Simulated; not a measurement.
# Atoms in GeAs

GeAs in the monoclinic space group C2/m; a = 16.726 Å, b = 3.834 Å, c = 9.926 Å and β = 105.3°. This is the relaxed structure, by PBE.

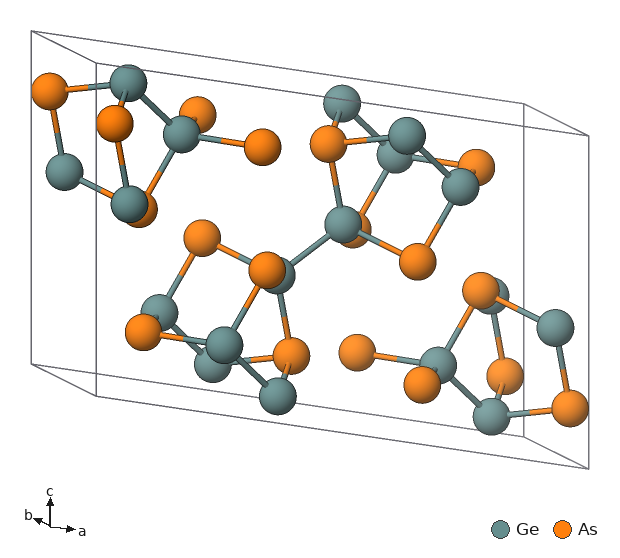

Thin lines mark the conventional cell.

Each Ge has three As and one Ge neighbours, 2.47–2.51 Å away, at the corners of a distorted tetrahedron. Each As has three Ge neighbours, 2.47–2.51 Å away. The bonds drawn link the atoms into layers; none run from one layer to the next.

With 12 formula units in a cell of 614.0 Å³ the density is 4.79 g/cm³.

Cost of the run (cell relaxation, PBE, GeAs, 12 atoms, k-mesh 7×4×3, cutoff 420 eV): 92 s of wall time on 4 threads of Arm Neoverse V2, shared host.
